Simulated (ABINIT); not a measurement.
Two runs on CdSe (F-43m).

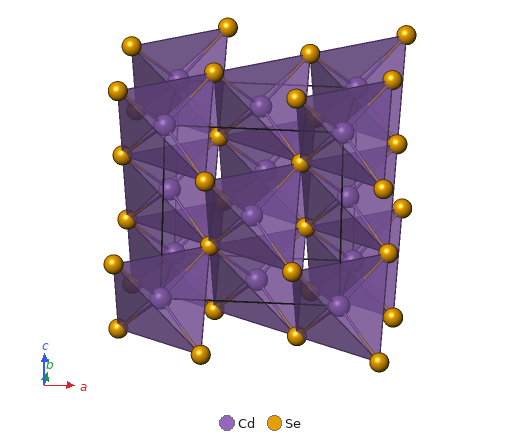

The structure (cadmium purple, selenium orange). Some periodic images of atoms are drawn too.

It takes space group F-43m (No. 216, cubic). The conventional cell has a = 6.141 Å, b = 6.141 Å, c = 6.141 Å, α = 90.00°, β = 90.00°, γ = 90.00°. Cd has 4 Se at 2.66 Å nearest. Se has 4 Cd at 2.66 Å nearest. Farther neighbours and most contacts between anions are not listed.

```
Cd Se
1.0
     0.00000    3.07027    3.07027
     3.07027    0.00000    3.07027
     3.07027    3.07027    0.00000
Cd Se
1 1
Direct
  0.00000 0.00000 0.00000
  0.75000 0.75000 0.75000
```

The cell and positions are those that the Materials Project relaxed with its own functionals (PBE, PBE+U or r2SCAN), kept fixed.

The first (ABINIT, G0W0 on LDA, norm-conserving files, 4×4×4 mesh, 101 bands, screening to 106.1 eV, Godby-Needs plasmon pole) moved the gap on the mesh from 0.27 eV to 0.96 eV.

Question: What gap does the second give (ABINIT, evGW0 on LDA, norm-conserving files, 4×4×4 mesh, 101 bands, screening to 106.1 eV, Godby-Needs plasmon pole, carried to self-consistency)?

1.06 eV, that is +0.10 eV from the first. Updating the levels in G widens the gap a little.

The 4×4×4 mesh is coarse for this cell, which bears on the long-range parts of exchange and screening.

On this mesh the RPA ε∞ passes 90, more than nearly any semiconductor shows; a coarse mesh does this where one point with a narrow direct gap carries much weight. The screening is then too strong, and the G0W0 gap should not be taken as the material's.

Measured cost of this study's runs, whether or not they are used above (ABINIT, LDA, CdSe, 2 atoms, cutoff 48 Ha), all on 8 MPI ranks of Arm Neoverse V2, shared host:

| run | k-mesh | bands | screening cutoff | frequencies | runs | wall time |
| --- | --- | --- | --- | --- | --- | --- |
| SCF | 6×6×6 | – | – | – | 1 | 21 s |
| states at fixed density | 4×4×4 | 111 | – | – | 1 | 23 s |
| screening | 4×4×4 | 101 | 3.9 Ha | plasmon pole | 1 | 28 s |
| G0W0 self-energy | 4×4×4 | 101 | 3.9 Ha | plasmon pole | 1 | 6.1 s |
| evGW0 self-energy, one cycle | 4×4×4 | 101 | 3.9 Ha | plasmon pole | 3 | 45 to 47 s each |

Each time is that of one step. Some steps read the files of earlier runs, which need not all be listed here.

[Paths, hosts, dates, memory and timing lines, banners, echoed tables and standing remarks are left out of the program output.]

[Logs are printed without paths, hosts, clocks, repeated set-up lines and the standing remarks that a program may print on its own settings, such as how far it seeks lower states.]

[Runs of the session that timed out or met a known fault of the program may be left out.]

[Hosts, paths, dates, database ids (printed as entryN), source tags and the programs' standing remarks are cut or masked in the printed files.]

[G0W0 gaps are taken among the corrected bands and points alone; a level outside them can change the order at an edge.]

[Where the unnamed code stands beside ABINIT at settings called matched, ABINIT's density can come from a denser mesh and the files from another edition; pairs whose starting gaps differed by over 0.03 eV were left out, so agreement reads better than it is.]
